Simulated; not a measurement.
**GaN: geometry relaxation**

System: GaN (F-43m, 2 atoms in the cell).
Method: DFT PBEsol, scalar-relativistic, plane waves, PAW, PAW set soft_1, no spin polarisation.

The structure derives from a Materials Project entry.

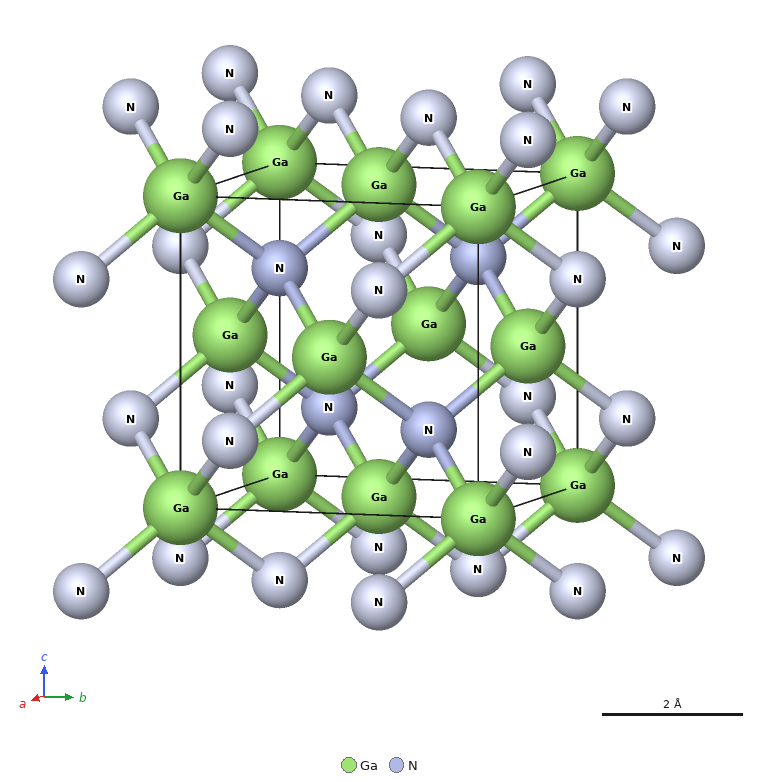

Fig. 1: The structure as given in the input (ball-and-stick view of the cell 4 times as large as that of the calculation, set on its symmetry axes, seen slightly off an axis; neighbours outside the cell are drawn fainter).

**Input file**
```yaml
crystal:
  lattice:
    - [0.0, 2.2535006075, 2.2535006075]
    - [2.2535006075, 0.0, 2.2535006075]
    - [2.2535006075, 2.2535006075, 0.0]
  atoms:
    - { symbol: Ga, position: [0.0, 0.0, 0.0] }
    - { symbol: "N", position: [0.75, 0.75, 0.75] }
basis:
  ecutwfc: 520.0
kpoints:
  mp_grid: { grid: [10, 10, 10] }
hamiltonian:
  xc: pbesol
  pseudopotentials: { kind: paw, paw: { folder: soft_1 } }
scf:
  occupations: { method: gaussian, width: 0.02 }
output:
  forces: true
  stress: true
  eigenvalues: true
  write_density: true
  write_potential: true
  elf: true
  volumetric_format: npy
relax:
  adjacent_minimum: "off"
  f_tol: 0.005
  max_steps: 80
  cell: { stress_tol: 0.05 }
```

Run on 1 thread of Arm Neoverse N1, 98 GiB of memory available, shared host.

Launched with:
```bash
dft run input.yaml --threads 1 --pin off --max-ram 2048MiB --backend cpu --events-out ev --progress --plain --runs-dir out
```

**What the program printed**
```
Warning: [file] the record states the generating functional pbe (its physics header spells it `PBE`), which answers neither for hamiltonian.xc's functional nor for the pbesol family's — results may be inconsistent (PPs are generated against a specific XC)
Warning: [file] the record states the generating functional pbe (its physics header spells it `PBE`), which answers neither for hamiltonian.xc's functional nor for the pbesol family's — results may be inconsistent (PPs are generated against a specific XC)
Engine: dft, aarch64-unknown-linux-gnu
Pseudopotentials: kind: paw
Pseudopotential: Ga, paw, valence charge 13, recommended cutoff 420 eV (normal), [file]
Pseudopotential: N, paw, valence charge 5, recommended cutoff 420 eV (normal), [file]
Functional definition: PBEsol
  exchange = pbesol_x
  correlation = pbesol_c
Crystal: 2 atoms, lattice volume = 22.888 Å³
Basis set: ecut = 520 eV, 609 PW (Γ), exchange–correlation on 48×48×48 points (8 copies of the dense FFT grid, shifted against one another)
Bands: 13, of which v1, the nominal top of the filled ones, is band 9 counted from 1 (8 counted from 0)
Symmetry: 24 space group operations
Space group: F-43m (ITA 216), of the structure as read, at distance tolerance 2.8e-5 Å
k-points: 47 of 1000 (time reversal used)
Non-local potential: Ga, projectors of the file, l = 0: 2, l = 1: 2, l = 2: 3, l = 3: 1
Non-local potential: N, projectors of the file, l = 0: 2, l = 1: 2, l = 2: 1
PAW form: soft (Blöchl's): semilocal exchange-correlation on the pseudo side does not see the compensation charge
PAW frozen core: Ga, regenerated for the run's functional, and the local potential with it (the file was generated under x = pbe(κ = 0.804, μ = 0.2195149727645171), c = pbe(β = 0.06672455060314922))
PAW frozen core: N, regenerated for the run's functional, and the local potential with it (the file was generated under x = pbe(κ = 0.804, μ = 0.2195149727645171), c = pbe(β = 0.06672455060314922))
PAW one-centre angular grid: Ga, 590 points (default); XC on 64 Gauss nodes
PAW one-centre angular grid: N, 110 points (default); XC on 64 Gauss nodes
Initial density: superposition of atomic densities (chi_scale 0.1, normalization cell, long waves kept (reshape's long-wave potential 0.00 eV rms))
Initial wavefunctions: pseudopotential atomic-orbital guess
Functional: x = pbesol(κ = 0.804, μ = 0.12345679012345678), c = pbesol(β = 0.046)
SCF iter   1: F=—  HF=-4123.405895 eV  |F-HF|=—  |Δ(HF+E_count)|=         —  Δρ=1.03e-1  dr2=2.06e0  ethr=3.10e-3  ⟨swp⟩=4.9  Hψ=3181  notcnv=0
preconditioner: auto → none  [insulator: Δε(μ)=2.466 eV  Ē_g=19.015 eV  σ=0.020 eV  W_gap=1.00  n_scr=8 (ndim 8)  ℏωp=32.9 eV  f_vac=0.000  D(μ)=0.00/eV (n_scr^D=0)  ε∞_Penn≈4.0]
SCF iter   2: F=—  HF=-4122.912819 eV  |F-HF|=—  |Δ(HF+E_count)|=   4.93e-1  Δρ=4.05e-2  dr2=3.01e-1  ethr=3.10e-3  ⟨swp⟩=2.3  Hψ=1326  notcnv=0
SCF iter   3: F=—  HF=-4122.848616 eV  |F-HF|=—  |Δ(HF+E_count)|=   6.42e-2  Δρ=1.08e-2  dr2=1.09e-2  ethr=1.67e-3  ⟨swp⟩=2.7  Hψ=1112  notcnv=0
SCF iter   4: F=—  HF=-4122.841801 eV  |F-HF|=—  |Δ(HF+E_count)|=   6.81e-3  Δρ=1.84e-3  dr2=3.50e-4  ethr=6.05e-5  ⟨swp⟩=2.1  Hψ=1276  notcnv=0
SCF iter   5: F=—  HF=-4122.841663 eV  |F-HF|=—  |Δ(HF+E_count)|=   1.38e-4  Δρ=2.89e-4  dr2=7.88e-6  ethr=1.94e-6  ⟨swp⟩=2.0  Hψ=1216  notcnv=0
SCF iter   6: F=—  HF=-4122.841671 eV  |F-HF|=—  |Δ(HF+E_count)|=   7.87e-6  Δρ=1.72e-5  dr2=2.90e-8  ethr=5.56e-10  ⟨swp⟩=6.7  Hψ=4320  notcnv=0
SCF iter   7: F=-4122.841671 eV  HF=-4122.841671 eV  |F-HF|=2.27e-11  |Δ(HF+E_count)|=   3.18e-8  Δρ=1.19e-6  dr2=1.64e-10  ethr=1.61e-10  ⟨swp⟩=4.2  Hψ=3118  notcnv=0
SCF 1 converged in 7 iterations: F = -4122.841671 eV  dr2 = 1.64e-10
  greatest PAW one-centre occupation: 0.995 electrons in one spin orbital (limit 2), on the Ga atom at site 0 (counted from 0), in its partial waves of l = 2
relax step   1: F+E_penalty+E_count = -4122.84167071 eV  Δ(F+E_penalty+E_count) = +0.000e0 eV  max|allowed force component| = 1.503e-17 eV/Å  Δτ_max = 0.0000 Å  P = -1.086 GPa  Ω = 22.888 Å³  (7 SCF iters, dr2 threshold 1.00e-7 eV, accepted)
Crystal: 2 atoms, lattice volume = 22.809 Å³
Initial density: handed on by an earlier stage of this run
Initial wavefunctions: those handed on with the density
iter 1 solved again at ethr=5.65e-7 eV; its pass at ethr=3.10e-3 eV (dr2=1.02e-4 eV) is discarded
SCF iter   1: F=—  HF=-4122.842078 eV  |F-HF|=—  |Δ(HF+E_count)|=         —  Δρ=6.53e-4  dr2=1.05e-4  ethr=5.65e-7  ⟨swp⟩=2.3  Hψ=3631  notcnv=0
preconditioner: auto → none  [insulator: Δε(μ)=1.695 eV  Ē_g=18.686 eV  σ=0.020 eV  W_gap=1.00  n_scr=8 (ndim 8)  ℏωp=33.0 eV  f_vac=0.000  D(μ)=0.00/eV (n_scr^D=0)  ε∞_Penn≈4.1]
SCF iter   2: F=—  HF=-4122.842057 eV  |F-HF|=—  |Δ(HF+E_count)|=   2.08e-5  Δρ=2.22e-4  dr2=1.41e-5  ethr=5.65e-7  ⟨swp⟩=2.0  Hψ=895  notcnv=0
SCF iter   3: F=—  HF=-4122.842054 eV  |F-HF|=—  |Δ(HF+E_count)|=   2.62e-6  Δρ=6.30e-5  dr2=4.49e-7  ethr=7.81e-8  ⟨swp⟩=2.8  Hψ=992  notcnv=0
iter 4 did not close the SCF: its close was put off for the readings that it lacked (scf_convergence_deferred on its scf_iter line)
SCF iter   4: F=-4122.842054 eV  HF=-4122.842054 eV  |F-HF|=1.72e-8  |Δ(HF+E_count)|=   3.12e-7  Δρ=1.91e-5  dr2=3.56e-8  ethr=2.49e-9  ⟨swp⟩=2.1  Hψ=949  notcnv=0
iter 5 did not close the SCF: its close was put off for the readings that it lacked (scf_convergence_deferred on its scf_iter line)
SCF iter   5: F=-4122.842054 eV  HF=-4122.842054 eV  |F-HF|=5.91e-11  |Δ(HF+E_count)|=   2.09e-8  Δρ=1.31e-6  dr2=2.23e-10  ethr=1.98e-10  ⟨swp⟩=2.4  Hψ=885  notcnv=0
SCF iter   6: F=-4122.842054 eV  HF=-4122.842054 eV  |F-HF|=2.73e-12  |Δ(HF+E_count)|=  1.99e-10  Δρ=1.54e-7  dr2=3.01e-12  ethr=1.24e-12  ⟨swp⟩=3.3  Hψ=2749  notcnv=0
SCF 2 converged in 6 iterations: F = -4122.842054 eV  dr2 = 3.01e-12
relax step   2: F+E_penalty+E_count = -4122.84205391 eV  Δ(F+E_penalty+E_count) = -3.832e-4 eV  max|allowed force component| = 2.776e-17 eV/Å  Δτ_max = 0.0000 Å  P = -0.452 GPa  Ω = 22.809 Å³  energy of the carried Pulay correction = +6.099e-6 eV  (6 SCF iters, dr2 threshold 2.00e-7 eV, accepted)
Crystal: 2 atoms, lattice volume = 22.754 Å³
iter 1 solved again at ethr=2.87e-7 eV; its pass at ethr=3.10e-3 eV (dr2=5.17e-5 eV) is discarded
SCF iter   1: F=—  HF=-4122.842147 eV  |F-HF|=—  |Δ(HF+E_count)|=         —  Δρ=4.66e-4  dr2=5.35e-5  ethr=2.87e-7  ⟨swp⟩=2.2  Hψ=3625  notcnv=0
preconditioner: auto → none  [insulator: Δε(μ)=1.709 eV  Ē_g=18.704 eV  σ=0.020 eV  W_gap=1.00  n_scr=8 (ndim 8)  ℏωp=33.0 eV  f_vac=0.000  D(μ)=0.00/eV (n_scr^D=0)  ε∞_Penn≈4.1]
SCF iter   2: F=—  HF=-4122.842138 eV  |F-HF|=—  |Δ(HF+E_count)|=   8.89e-6  Δρ=1.59e-4  dr2=7.14e-6  ethr=2.87e-7  ⟨swp⟩=2.0  Hψ=895  notcnv=0
SCF iter   3: F=—  HF=-4122.842136 eV  |F-HF|=—  |Δ(HF+E_count)|=   1.33e-6  Δρ=4.49e-5  dr2=2.27e-7  ethr=3.96e-8  ⟨swp⟩=2.8  Hψ=992  notcnv=0
iter 4 did not close the SCF: its close was put off for the readings that it lacked (scf_convergence_deferred on its scf_iter line)
SCF iter   4: F=-4122.842136 eV  HF=-4122.842136 eV  |F-HF|=8.73e-9  |Δ(HF+E_count)|=   1.58e-7  Δρ=1.36e-5  dr2=1.81e-8  ethr=1.26e-9  ⟨swp⟩=2.1  Hψ=955  notcnv=0
iter 5 did not close the SCF: its close was put off for the readings that it lacked (scf_convergence_deferred on its scf_iter line)
SCF iter   5: F=-4122.842136 eV  HF=-4122.842136 eV  |F-HF|=3.27e-11  |Δ(HF+E_count)|=   1.06e-8  Δρ=9.36e-7  dr2=1.13e-10  ethr=1.00e-10  ⟨swp⟩=2.4  Hψ=883  notcnv=0
SCF iter   6: F=-4122.842136 eV  HF=-4122.842136 eV  |F-HF|=1.82e-12  |Δ(HF+E_count)|=  1.02e-10  Δρ=1.09e-7  dr2=1.50e-12  ethr=1.00e-12  ⟨swp⟩=3.7  Hψ=2801  notcnv=0
SCF 3 converged in 6 iterations: F = -4122.842136 eV  dr2 = 1.50e-12
relax step   3: F+E_penalty+E_count = -4122.84213620 eV  Δ(F+E_penalty+E_count) = -8.229e-5 eV  max|allowed force component| = 3.469e-17 eV/Å  Δτ_max = 0.0000 Å  P = +0.004 GPa  Ω = 22.754 Å³  energy of the carried Pulay correction = +1.044e-5 eV  (6 SCF iters, dr2 threshold 2.00e-7 eV, accepted)
Initial wavefunctions: pseudopotential atomic-orbital guess (no wavefunctions were taken with the density)
iter 1 solved again at ethr=1.30e-8 eV; its pass at ethr=3.10e-3 eV (dr2=2.34e-6 eV) is discarded
SCF iter   1: F=—  HF=-4122.842121 eV  |F-HF|=—  |Δ(HF+E_count)|=         —  Δρ=4.64e-6  dr2=8.00e-10  ethr=1.30e-8  ⟨swp⟩=3.1  Hψ=5077  notcnv=0
preconditioner: auto → none  [insulator: Δε(μ)=1.705 eV  Ē_g=18.703 eV  σ=0.020 eV  W_gap=1.00  n_scr=8 (ndim 8)  ℏωp=33.0 eV  f_vac=0.000  D(μ)=0.00/eV (n_scr^D=0)  ε∞_Penn≈4.1]
SCF iter   2: F=—  HF=-4122.842124 eV  |F-HF|=—  |Δ(HF+E_count)|=   3.30e-6  Δρ=2.61e-6  dr2=3.32e-10  ethr=4.45e-12  ⟨swp⟩=2.0  Hψ=1031  notcnv=0
SCF iter   3: F=—  HF=-4122.842124 eV  |F-HF|=—  |Δ(HF+E_count)|=  3.42e-10  Δρ=4.90e-7  dr2=3.10e-11  ethr=1.84e-12  ⟨swp⟩=2.0  Hψ=906  notcnv=0
iter 4 did not close the SCF: its close was put off for the readings that it lacked (scf_convergence_deferred on its scf_iter line)
SCF iter   4: F=-4122.842124 eV  HF=-4122.842124 eV  |F-HF|=9.09e-13  |Δ(HF+E_count)|=  3.64e-11  Δρ=8.68e-8  dr2=6.43e-13  ethr=1.00e-12  ⟨swp⟩=2.0  Hψ=846  notcnv=0
iter 5 did not close the SCF: its close was put off for the readings that it lacked (scf_convergence_deferred on its scf_iter line)
SCF iter   5: F=-4122.842124 eV  HF=-4122.842124 eV  |F-HF|=1.82e-12  |Δ(HF+E_count)|=  1.82e-12  Δρ=7.01e-9  dr2=4.89e-15  ethr=1.00e-12  ⟨swp⟩=1.0  Hψ=611  notcnv=0
iter 6 did not close the SCF: its close was put off for the readings that it lacked (scf_convergence_deferred on its scf_iter line)
SCF iter   6: F=-4122.842124 eV  HF=-4122.842124 eV  |F-HF|=9.09e-13  |Δ(HF+E_count)|=  1.82e-12  Δρ=2.26e-9  dr2=6.20e-16  ethr=1.00e-12  ⟨swp⟩=1.0  Hψ=611  notcnv=0
iter 7 did not close the SCF: its close was put off for the readings that it lacked (scf_convergence_deferred on its scf_iter line)
SCF iter   7: F=-4122.842124 eV  HF=-4122.842124 eV  |F-HF|=9.09e-13  |Δ(HF+E_count)|=  9.09e-13  Δρ=3.66e-10  dr2=2.72e-17  ethr=1.00e-12  ⟨swp⟩=1.0  Hψ=611  notcnv=0
SCF iter   8: F=-4122.842124 eV  HF=-4122.842124 eV  |F-HF|=9.09e-13  |Δ(HF+E_count)|=    0.00e0  Δρ=6.02e-11  dr2=7.49e-19  ethr=1.00e-12  ⟨swp⟩=1.1  Hψ=1413  notcnv=0
SCF 4 converged in 8 iterations: F = -4122.842124 eV  dr2 = 7.49e-19
relax step   4: F+E_penalty+E_count = -4122.84212400 eV  Δ(F+E_penalty+E_count) = +1.220e-5 eV  max|allowed force component| = 4.857e-17 eV/Å  Δτ_max = 0.0000 Å  P = +0.005 GPa  Ω = 22.754 Å³  stress off target by 4.55e-3 GPa  SCF on the basis re-selected at this cell (its energy is not comparable with the rows above)  (8 SCF iters)
```

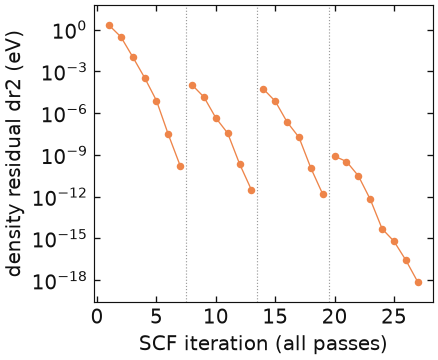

Fig. 2: Convergence of the self-consistent field: density residual dr2 against the SCF iteration. The dotted lines part the SCF passes of the relaxation: geometry steps, rejected trials and re-solves on a re-selected basis. The passes take 7, 6, 6 and 8 iterations.

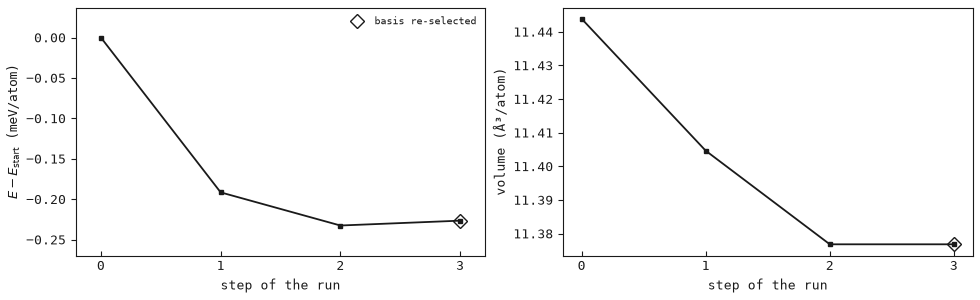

Fig. 3: Progress of the relaxation, step by step (the first geometry is step 0 here and step 1 in the log). No atom moves by more than 0.005 Å relative to the cell. Cell: a = b = c 4.507 → 4.498 Å (−0.2 %). Volume −0.6 %. The space group stays F-43m (No. 216). After 2 geometry steps the energy has fallen by 0.2 meV per atom. All forces vanish by symmetry, so only the cell relaxes. The pressure goes from −1.09 to 0.00 GPa. A last SCF at the same geometry on a re-selected plane-wave basis shifts the energy by +0.0 meV per atom.

```
basis re-selected at this cell: Δ(F+E_penalty+E_count) = +1.220e-5 eV, ΔP = +0.000 GPa vs the last step (what re-selecting the basis moved, of the pressure what is left beyond the Pulay correction that the steps carried, after the strain that the cell walked since its last selection, with what the two solves' SCF thresholds leave and, on support functions, any second-order correction that the steps lacked; it is no measure of the basis error at this ecutwfc). This SCF's stress stands 4.55e-3 GPa from its target on what of the cell is left free (relax.cell.stress_tol is 5.00e-2 GPa) and its largest allowed force component is 4.86e-17 eV/Å (relax.f_tol is 5.00e-3 eV/Å): within both
SCF converged after 8 iterations
Free energy (F): -4122.842124 eV
Harris-Foulkes:  -4122.842124 eV  (|F-HF|=9.09e-13)
Internal energy: -4122.842124 eV  (E = F + TS)
E sigma→0 (E₀):  -4122.842124 eV
Fermi energy:    10.439092 eV
--- Per-component energies (eV) ---
  E_band       = -6.994325
  E_kinetic    = 240.303866
  E_local      = -1409.839316  (includes V_loc(G=0)·N_el)
  E_nonlocal   = -53.497730
  E_hartree    = 891.462429
  E_xc         = -121.300751
  E_vxc        = -130.639713  (∫ρ·V_xc dr)
  E_paw        = -2080.314625  (= ΣΔE_a)
  E_vpaw       = -436.246260  (= ΣTr[D̂ρ^β])
  E_aug_tail   = -0.000030  (compensation charges beyond the density's cutoff)
  E_ewald      = -1590.547045
  E_core_change = 0.891078  (= ΣΔE_core)
  E_smearing   = -0.000000  (= −TS)
  E_closure    = 0.000000  (closes the sum)
  Σ components = -4122.842124   (vs F -4122.842124, Δ=0.00e0)
--- Forces (eV/Å), atoms counted from 1 ---
  atom   1  Ga    -0.00000000    -0.00000000    -0.00000000
  atom   2  N      0.00000000     0.00000000    -0.00000000
  max |Σ_I F_I| component: 6.01e-17 eV/Å
--- Stress (GPa, compression-positive) ---
        0.004549      -0.000000      -0.000000
       -0.000000       0.004549      -0.000000
        0.000000       0.000000       0.004549
  P = ⅓ Tr σ = 0.0045 GPa (0.045 kbar)
--- Band table (eV; the first three rows and the last of 47) ---
  k-point 0: bands = ["-6.3896", "-3.8985", "-3.8985", "-3.8985", "-3.5733", "-3.5733", "9.5863", "9.5863", "9.5863", "11.2917", "19.8319", "19.8319", "19.8319"]
  k-point 1: bands = ["-6.2766", "-3.8846", "-3.8846", "-3.8601", "-3.5747", "-3.5747", "8.4761", "9.4776", "9.4776", "12.1518", "19.3265", "19.9980", "19.9980"]
  k-point 2: bands = ["-5.9922", "-3.8525", "-3.8525", "-3.6972", "-3.5735", "-3.5735", "6.6481", "9.2105", "9.2105", "13.2252", "18.5427", "20.2623", "20.2623"]
  k-point 46: bands = ["-5.2861", "-3.7583", "-3.7100", "-3.5760", "-3.5461", "-1.5840", "3.7664", "5.9237", "5.9448", "15.3167", "17.7927", "20.2581", "20.6370"]
--- Relaxed structure (3 steps of the walk, 3 accepted, 1 SCFs on fresh bases) ---
  F+E_penalty+E_count = -4122.84212400 eV   max|allowed force component| = 4.857e-17 eV/Å   (the final SCF, on the basis selected at the relaxed cell)
  cell:  # Å, volume = 22.7537 Å³
    - [-5.286448484129174e-34, 2.2490913700555795, 2.2490913700555795]
    - [2.2490913700555795, 1.3025044759089351e-33, 2.2490913700555795]
    - [2.2490913700555795, 2.2490913700555795, 9.203515734417658e-34]
  atoms:
    - { symbol: Ga, position: [1.8428157635120483e-34, -1.6647659312886618e-34, -6.854918540600372e-35] }
    - { symbol: N, position: [0.7499999999999999, 0.7499999999999999, 0.7499999999999999] }
```

**Trajectory as extended XYZ (Å, eV, eV/Å), 4 frames, from step=1 to step=4**
```
2
Lattice="0.0000 2.2535 2.2535 2.2535 0.0000 2.2535 2.2535 2.2535 0.0000" Properties=species:S:1:pos:R:3:forces:R:3 step=1 energy=-4122.84167 pressure_GPa=-1.09
Ga    0.0000    0.0000    0.0000    0.0000   0.0000   0.0000
N     3.3803    3.3803    3.3803    0.0000   0.0000   0.0000
2
Lattice="0.0000 2.2509 2.2509 2.2509 0.0000 2.2509 2.2509 2.2509 0.0000" Properties=species:S:1:pos:R:3:forces:R:3 step=2 energy=-4122.84205 pressure_GPa=-0.45
Ga    0.0000    0.0000    0.0000    0.0000   0.0000   0.0000
N     3.3764    3.3764    3.3764    0.0000   0.0000   0.0000
2
Lattice="0.0000 2.2491 2.2491 2.2491 0.0000 2.2491 2.2491 2.2491 0.0000" Properties=species:S:1:pos:R:3:forces:R:3 step=3 energy=-4122.84214 pressure_GPa=0.00
Ga    0.0000    0.0000    0.0000    0.0000   0.0000   0.0000
N     3.3736    3.3736    3.3736    0.0000   0.0000   0.0000
2
Lattice="0.0000 2.2491 2.2491 2.2491 0.0000 2.2491 2.2491 2.2491 0.0000" Properties=species:S:1:pos:R:3:forces:R:3 step=4 energy=-4122.84212 pressure_GPa=0.00
Ga    0.0000    0.0000    0.0000    0.0000   0.0000   0.0000
N     3.3736    3.3736    3.3736    0.0000   0.0000   0.0000
```

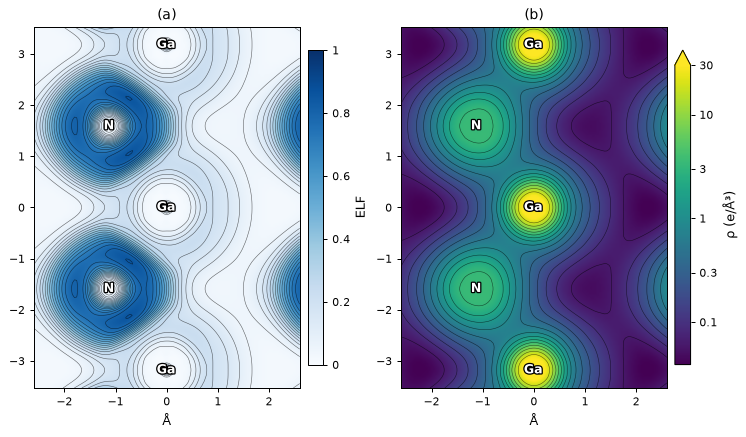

Fig. 4: (a) electron localisation function; (b) valence pseudo-density on the (101) plane of the conventional cell. The section cuts through Ga and N sites. Ga–N (1.95 Å): ρ at the midpoint is about 0.74 e/Å³; the ELF is about 0.45 at the midpoint. Away from the nuclei the density in this plane falls to 0.04 e/Å³ at its lowest. The fields are those of the smooth PAW valence density.

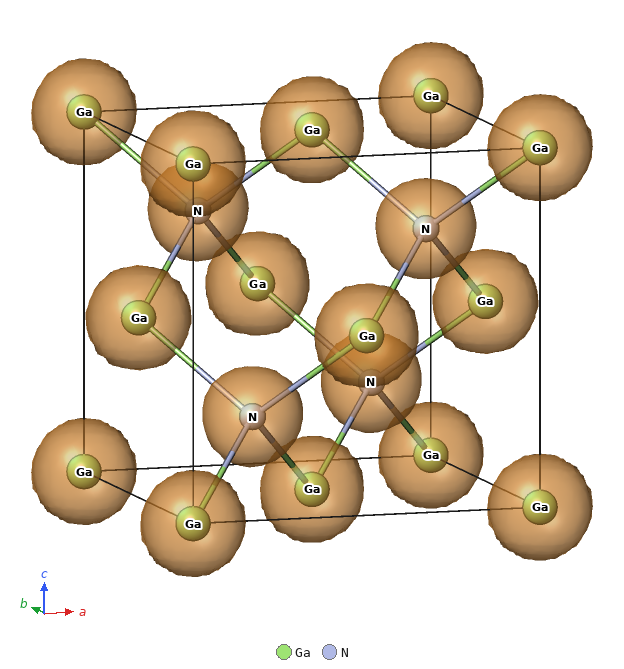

Fig. 5: Isosurface of the valence charge density (pseudo) at 1.5 e/Å³ (orange), seen slightly off an axis. Sticks mark near contacts. The outline is the cell set on symmetry axes. At this value the density breaks into separate islands; it holds about 60 % of the electrons treated as valence (semicore included). It is pinched off along the Ga–N (1.95 Å) contacts. On the grid the lowest density along these lines, outside the cores, is 0.71 e/Å³ (Ga–N, 1.95 Å).

**Summary**

```tsv
quantity	value
outcome	converged
space group (tolerance 0.01 Å)	F-43m (216)
electrons treated	18
free energy	−4122.8421 eV
Fermi energy	10.439 eV
gap on the k-point mesh	1.71 eV
pressure	0.00 GPa
final volume	22.75 Å³
largest force (length of the vector) at the end	under 0.001 eV/Å
final cell	a = 3.181 Å, b = 3.181 Å, c = 3.181 Å, α = 60.00°, β = 60.00°, γ = 60.00°
wall time	16 s
peak memory	0.3 GiB
```

**Remarks**

The program warns: the PAW datasets were made with another functional.
